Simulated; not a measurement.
# BH₅O₂SiTe: a spread of methods and bases

How do the results and run time of BH₅O₂SiTe respond when the settings are drawn wide?

Computed with an electronic-structure code, Gaussian basis. Level: the settings change from run to run.

## (1) The geometry

The geometry comes from an earlier relaxation with PBE0-D4 in a triple-zeta def2 set; it is a stationary point, not always the lowest conformer. Te takes a core potential in def2 sets; no spin-orbit term is included.

SMILES `OB(O)[Te][SiH3]`, 10 atoms, charge 0, spin multiplicity 1.

Atoms are counted from 1 here; the program's logs count them from 0.

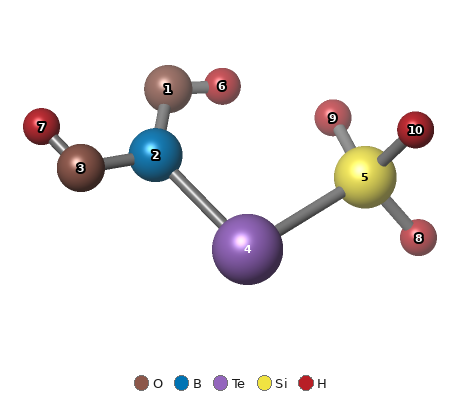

The geometry (oxygen brown, boron blue, tellurium purple, silicon yellow, hydrogen red); atoms are numbered from 1 in the order of the file.

## (2) rPW86-PBE/def2-TZVPP

This run has D4 dispersion.

in.yaml reads:

```yaml
crystal:
  periodic: [false, false, false]
  atoms:
    - {symbol: O, position_ang: [0.953675, -0.925215, 1.047922]}
    - {symbol: B, position_ang: [0.824544, -1.232038, -0.265629]}
    - {symbol: O, position_ang: [1.538625, -2.248421, -0.802583]}
    - {symbol: Te, position_ang: [-0.507327, -0.218029, -1.688092]}
    - {symbol: Si, position_ang: [-1.187888, 1.597767, -0.132953]}
    - {symbol: H, position_ang: [0.376249, -0.218085, 1.351398]}
    - {symbol: H, position_ang: [2.091301, -2.689111, -0.147923]}
    - {symbol: H, position_ang: [-2.633302, 1.886216, -0.297776]}
    - {symbol: H, position_ang: [-0.959946, 1.148457, 1.274241]}
    - {symbol: H, position_ang: [-0.412731, 2.847258, -0.335705]}
basis:
  gaussian: {orbitals: def2-TZVPP}
hamiltonian: {xc: {name: rPW86-PBE}, dispersion: d4}
output: {forces: true}
```

On the command line:

```console
> dft run in.yaml --threads 4 --pin off --events-out ev --progress --plain --max-ram 10444MiB
```

The program printed (excerpt; [...] marks lines left out):

```text
Functional definition: rPW86-PBE
  name "rPW86-PBE"
  cite "Murray, Lee & Langreth, J. Chem. Theory Comput. 5, 2754 (2009) doi:10.1021/ct900365q"
  cite "Perdew, Burke & Ernzerhof, Phys. Rev. Lett. 77, 3865 (1996) doi:10.1103/PhysRevLett.77.3865"
  parent pbe
[...]
1440 factors; their error is unknown
[...]
mean field -20052.94658119 eV, -736.9321944834 hartree, gradient 3.5e-5 eV, S^2 0.000000; 0 other end points of the search recorded, 0 dependent functions left out
[...]
reference -20052.94670268 eV, -736.9321989480 hartree; 32, 32 occupied and 223, 223 virtual orbitals, 1440 factors
Total energy: -20053.24784339 eV, -736.9432656648 hartree
Atom 0 at     0.953675    -0.925215     1.047922 Å, force     0.287264    -0.134156     0.498938 eV/Å
Atom 1 at     0.824544    -1.232038    -0.265629 Å, force    -0.194282     0.179125    -0.155046 eV/Å
Atom 2 at     1.538625    -2.248421    -0.802583 Å, force     0.124530    -0.315868    -0.531104 eV/Å
Atom 3 at    -0.507327    -0.218029    -1.688092 Å, force    -0.123693    -0.117288    -0.500311 eV/Å
Atom 4 at    -1.187888     1.597767    -0.132953 Å, force    -0.082012     0.203255     0.140481 eV/Å
Atom 5 at     0.376249    -0.218085     1.351398 Å, force    -0.249326     0.324594     0.192948 eV/Å
Atom 6 at     2.091301    -2.689111    -0.147923 Å, force     0.257558    -0.222636     0.259387 eV/Å
Atom 7 at    -2.633302     1.886216    -0.297776 Å, force    -0.066319     0.030121     0.005188 eV/Å
Atom 8 at    -0.959946     1.148457     1.274241 Å, force     0.023158    -0.020866     0.079204 eV/Å
Atom 9 at    -0.412731     2.847258    -0.335705 Å, force     0.023122     0.073720     0.010315 eV/Å
Dipole moment:     0.022562     0.070494     0.293987 e Å
```

Wall time 4.7 s (4 threads of AMD EPYC 7B13, shared host); peak memory 0.41 GiB.

Largest force 0.630 eV/Å, dipole 1.46 D.

## (3) B97/def2-TZVPP

This run has coordinates scaled by 0.96.

in.yaml reads:

```yaml
crystal:
  periodic: [false, false, false]
  atoms:
    - {symbol: O, position_ang: [0.915528, -0.888206, 1.006005]}
    - {symbol: B, position_ang: [0.791562, -1.182756, -0.255004]}
    - {symbol: O, position_ang: [1.477080, -2.158484, -0.770480]}
    - {symbol: Te, position_ang: [-0.487034, -0.209308, -1.620568]}
    - {symbol: Si, position_ang: [-1.140373, 1.533856, -0.127635]}
    - {symbol: H, position_ang: [0.361199, -0.209362, 1.297342]}
    - {symbol: H, position_ang: [2.007649, -2.581546, -0.142006]}
    - {symbol: H, position_ang: [-2.527970, 1.810767, -0.285865]}
    - {symbol: H, position_ang: [-0.921548, 1.102518, 1.223271]}
    - {symbol: H, position_ang: [-0.396222, 2.733367, -0.322277]}
basis:
  gaussian: {orbitals: def2-TZVPP}
hamiltonian: {xc: {name: B97}}
output: {forces: true}
```

The command is unchanged.

The program printed (excerpt; [...] marks lines left out):

```text
Functional definition: B97
  name "B97"
  cite "Becke, J. Chem. Phys. 107, 8554 (1997) doi:10.1063/1.475007"
[...]
      + integral(e_c_pw_opposite_spin*poly(b97_u_opposite, cos0, cos1, cos2))
1473 factors; their error is unknown
[...]
mean field -20026.64999757 eV, -735.9658128599 hartree, gradient 1.3e-5 eV, S^2 0.000000; 0 other end points of the search recorded, 0 dependent functions left out
[...]
reference -20026.65002619 eV, -735.9658139116 hartree; 32, 32 occupied and 223, 223 virtual orbitals, 1473 factors
Total energy: -20026.65002619 eV, -735.9658139116 hartree
Atom 0 at     0.915528    -0.888206     1.006005 Å, force     1.471114    -0.737515     2.400290 eV/Å
Atom 1 at     0.791562    -1.182756    -0.255004 Å, force    -0.965249     0.836796    -0.933250 eV/Å
Atom 2 at     1.477080    -2.158484    -0.770480 Å, force     0.545254    -1.517028    -2.691549 eV/Å
Atom 3 at    -0.487034    -0.209308    -1.620568 Å, force    -0.646019    -0.264178    -1.998514 eV/Å
Atom 4 at    -1.140373     1.533856    -0.127635 Å, force    -0.107489     0.207431     0.004459 eV/Å
Atom 5 at     0.361199    -0.209362     1.297342 Å, force    -1.236448     1.605153     0.948237 eV/Å
Atom 6 at     2.007649    -2.581546    -0.142006 Å, force     1.368765    -1.163418     1.397247 eV/Å
Atom 7 at    -2.527970     1.810767    -0.285865 Å, force    -1.188734     0.278784    -0.102267 eV/Å
Atom 8 at    -0.921548     1.102518     1.223271 Å, force     0.146648    -0.299095     1.106196 eV/Å
Atom 9 at    -0.396222     2.733367    -0.322277 Å, force     0.612158     1.053070    -0.130848 eV/Å
Dipole moment:     0.048227     0.056139     0.332712 e Å
```

Wall time 7 s (4 threads of AMD EPYC 7B13, shared host); peak memory 0.84 GiB.

Largest force 3.137 eV/Å, dipole 1.64 D.

## (4) PBE0/def2-TZVPD

Options: coordinates scaled by 1.05, relativity set to none, high accuracy.

in.yaml reads:

```yaml
crystal:
  periodic: [false, false, false]
  atoms:
    - {symbol: O, position_ang: [1.001359, -0.971476, 1.100318]}
    - {symbol: B, position_ang: [0.865771, -1.293640, -0.278910]}
    - {symbol: O, position_ang: [1.615556, -2.360842, -0.842712]}
    - {symbol: Te, position_ang: [-0.532693, -0.228930, -1.772496]}
    - {symbol: Si, position_ang: [-1.247283, 1.677655, -0.139601]}
    - {symbol: H, position_ang: [0.395061, -0.228989, 1.418968]}
    - {symbol: H, position_ang: [2.195866, -2.823566, -0.155319]}
    - {symbol: H, position_ang: [-2.764967, 1.980527, -0.312665]}
    - {symbol: H, position_ang: [-1.007943, 1.205880, 1.337953]}
    - {symbol: H, position_ang: [-0.433368, 2.989620, -0.352490]}
basis:
  gaussian: {orbitals: def2-TZVPD}
hamiltonian: {xc: {name: PBE0}, pseudopotentials: {relativity: none}}
accuracy: high
```

Same command.

The program printed:

```text
Functional definition: PBE0
  name "PBE0"
  cite "Adamo & Barone, J. Chem. Phys. 110, 6158 (1999) doi:10.1063/1.478522"
  cite "Perdew, Burke & Ernzerhof, Phys. Rev. Lett. 77, 3865 (1996) doi:10.1103/PhysRevLett.77.3865"
  parent pbe
  parameter a = 0.25
  parameter kappa = 0.804
  parameter beta = 0.06672455060314922
  exchange = (1 - a)*pbe_x(kappa = kappa, mu = beta*pi^2/3) + a*exact_x
  correlation = pbe_c(beta = beta)
4564 factors; integrals over basis functions are off by at most 5.7e-9 eV
mean field evaluation 1: about -20012.6374 eV, gradient 6.6e1 eV
mean field evaluation 2: about -19997.8520 eV, gradient 1.1e2 eV
mean field evaluation 4: about -20019.7975 eV, gradient 4.2e0 eV
mean field evaluation 8: about -20019.9574 eV, gradient 3.6e-1 eV
mean field evaluation 16: about -20019.9577 eV, gradient 3.1e-4 eV
mean field -20019.95766884 eV, -735.7198743153 hartree, gradient 5.3e-8 eV, S^2 0.000000; 0 other end points of the search recorded, 0 dependent functions left out
reference -20019.95767345 eV, -735.7198744847 hartree; 32, 32 occupied and 232, 232 virtual orbitals, 4564 factors
Total energy: -20019.95767345 eV, -735.7198744847 hartree
```

Run time: 16 s. Hardware: 4 threads of AMD EPYC 7B13, shared host; peak memory 2.2 GiB.

## (5) SVWN5/def2-SVP

This run has multiplicity 3, a grid of angular degree 47.

in.yaml reads:

```yaml
crystal:
  periodic: [false, false, false]
  atoms:
    - {symbol: O, position_ang: [0.953675, -0.925215, 1.047922]}
    - {symbol: B, position_ang: [0.824544, -1.232038, -0.265629]}
    - {symbol: O, position_ang: [1.538625, -2.248421, -0.802583]}
    - {symbol: Te, position_ang: [-0.507327, -0.218029, -1.688092]}
    - {symbol: Si, position_ang: [-1.187888, 1.597767, -0.132953]}
    - {symbol: H, position_ang: [0.376249, -0.218085, 1.351398]}
    - {symbol: H, position_ang: [2.091301, -2.689111, -0.147923]}
    - {symbol: H, position_ang: [-2.633302, 1.886216, -0.297776]}
    - {symbol: H, position_ang: [-0.959946, 1.148457, 1.274241]}
    - {symbol: H, position_ang: [-0.412731, 2.847258, -0.335705]}
basis:
  gaussian: {orbitals: def2-SVP, final_grid: {core_spheres: 20, valence_spheres: 16, degree: 47}}
magnetization: {spin_polarized: true, initial_magnetization: 2}
hamiltonian: {xc: {name: SVWN5}}
```

The command is unchanged.

The program printed:

```text
Functional definition: SVWN5
  name "SVWN5"
  cite "Dirac, Proc. Camb. Phil. Soc. 26, 376 (1930) doi:10.1017/S0305004100016108"
  cite "Slater, Phys. Rev. 81, 385 (1951) doi:10.1103/PhysRev.81.385"
  cite "Vosko, Wilk & Nusair, Can. J. Phys. 58, 1200 (1980) doi:10.1139/p80-159"
  exchange = slater_x
  correlation = vwn5_c
1246 factors; their error is unknown
mean field evaluation 1: about -19922.4311 eV, gradient 5.5e1 eV
mean field evaluation 2: about -19626.1950 eV, gradient 2.0e2 eV
mean field evaluation 4: about -19917.4540 eV, gradient 5.1e1 eV
mean field evaluation 8: about -19936.5574 eV, gradient 1.7e0 eV
mean field evaluation 16: about -19936.5195 eV, gradient 2.7e-3 eV
mean field evaluation 32: about -19933.5223 eV, gradient 9.4e0 eV
mean field evaluation 64: about -19936.0090 eV, gradient 1.7e0 eV
mean field -19936.51947923 eV, -732.6535774035 hartree, gradient 1.7e-5 eV, S^2 2.001248; 8 other end points of the search recorded, 0 dependent functions left out
reference -19936.51951353 eV, -732.6535786641 hartree; 33, 31 occupied and 78, 80 virtual orbitals, 1246 factors
Total energy: -19936.51951353 eV, -732.6535786641 hartree
```

It took 2.7 s on 4 threads of AMD EPYC 7B13, shared host; peak memory 0.26 GiB.

⟨S²⟩ 2.001.

## (6) PBEsol/def2-mTZVP

This run has multiplicity 3.

Changes to in.yaml since step 5:

```diff
@@ -14,4 +14,5 @@
 basis:
-  gaussian: {orbitals: def2-SVP, final_grid: {core_spheres: 20, valence_spheres: 16, degree: 47}}
+  gaussian: {orbitals: def2-mTZVP}
 magnetization: {spin_polarized: true, initial_magnetization: 2}
-hamiltonian: {xc: {name: SVWN5}}
+hamiltonian: {xc: {name: PBEsol}}
+output: {forces: true}
```

The command is unchanged.

The program printed (excerpt; [...] marks lines left out):

```text
Functional definition: PBEsol
  name "PBEsol"
  cite "Perdew et al., Phys. Rev. Lett. 100, 136406 (2008) doi:10.1103/PhysRevLett.100.136406"
  cite "Perdew, Burke & Ernzerhof, Phys. Rev. Lett. 77, 3865 (1996) doi:10.1103/PhysRevLett.77.3865"
  parent pbesol
[...]
1272 factors; their error is unknown
[...]
mean field -19974.99632350 eV, -734.0675753497 hartree, gradient 1.4e-5 eV, S^2 2.002346; 8 other end points of the search recorded, 0 dependent functions left out
[...]
reference -19974.99637355 eV, -734.0675771890 hartree; 33, 31 occupied and 107, 109 virtual orbitals, 1272 factors
Total energy: -19974.99637355 eV, -734.0675771890 hartree
Atom 0 at     0.953675    -0.925215     1.047922 Å, force     0.415410    -0.628243    -0.096284 eV/Å
Atom 1 at     0.824544    -1.232038    -0.265629 Å, force     0.371966    -0.107710     0.567681 eV/Å
Atom 2 at     1.538625    -2.248421    -0.802583 Å, force    -0.475682     0.307629    -0.785355 eV/Å
Atom 3 at    -0.507327    -0.218029    -1.688092 Å, force     0.359806    -2.454913    -3.308242 eV/Å
Atom 4 at    -1.187888     1.597767    -0.132953 Å, force    -0.379193     1.706330     2.128697 eV/Å
Atom 5 at     0.376249    -0.218085     1.351398 Å, force    -0.613691     0.838765     0.292286 eV/Å
Atom 6 at     2.091301    -2.689111    -0.147923 Å, force     0.534643    -0.379087     0.598665 eV/Å
Atom 7 at    -2.633302     1.886216    -0.297776 Å, force    -0.336999     0.056514    -0.087276 eV/Å
Atom 8 at    -0.959946     1.148457     1.274241 Å, force    -0.040089     0.149262     0.689870 eV/Å
Atom 9 at    -0.412731     2.847258    -0.335705 Å, force     0.163829     0.511453    -0.000041 eV/Å
Dipole moment:     0.209718    -0.267687     0.088014 e Å
```

It took 4.9 s on 4 threads of AMD EPYC 7B13, shared host; peak memory 0.29 GiB.

Largest force 4.135 eV/Å, dipole 1.69 D, ⟨S²⟩ 2.002.

[end of part 1 of 2]
